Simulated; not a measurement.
# F vacancy in ScOF: how the atoms around it move

An F vacancy in ScOF, a crystal with space group P2₁/c: charge state +1, in a supercell of 95 atoms. The atoms were relaxed with PBEsol.

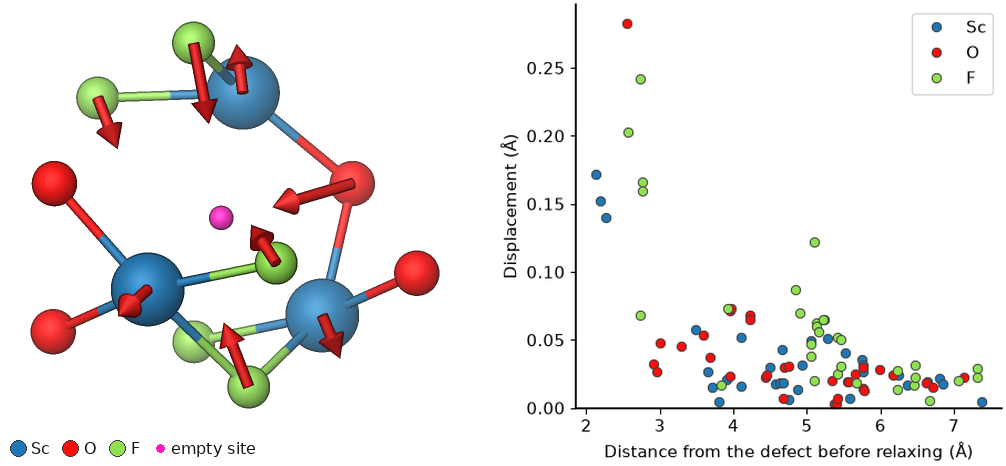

Left: the surroundings of the defect before relaxing, with arrows 5 times as long as the displacements. Right: how far each atom moves.

The nearest neighbours of the empty site are three Sc. Their distance from it grows from 2.19 to 2.34 Å on average. One O and two F from farther out come as near as that, 2.27–2.50 Å away. The largest displacement is 0.28 Å; beyond 5.2 Å, half the shortest distance between a defect and its periodic image, no atom moves by more than 0.07 Å.

Run time: 33 s on 4 threads of Intel Xeon 6975P-C (Granite Rapids), shared host (relaxation of atoms, PBEsol, Sc32O32F31, 95 atoms, charge +1, k-mesh 1×1×1, cutoff 420 eV).
